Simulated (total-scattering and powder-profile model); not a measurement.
# The size of a Mg₆VH₁₆ particle from small-angle scattering

A sphere 2 nm across, with 467 atoms, was cut from crystalline Mg₆VH₁₆, and its scattering of X-rays was summed over all pairs of atoms. It lies in vacuum.

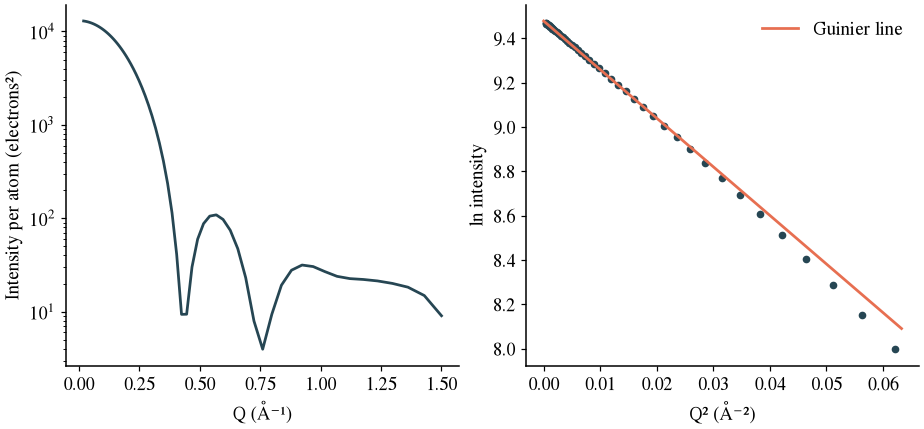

At small Q the intensity follows exp(−Q²R_g²/3). The slope of ln I against Q² is −21.9 Å², so R_g = √(3 × 21.9) = 8.1 Å; the atoms' positions give 8.0 Å. For a smooth sphere R_g = √(3/5) R, 7.7 Å for the radius of 10 Å. The first minimum, at 0.44 Å⁻¹, tells the size too: a sphere has it where QR = 4.49, so R = 10.3 Å. Whether Mg₆VH₁₆ takes this structure at room conditions isn't tested here.

Unless a measurement is named, the values are calculated.
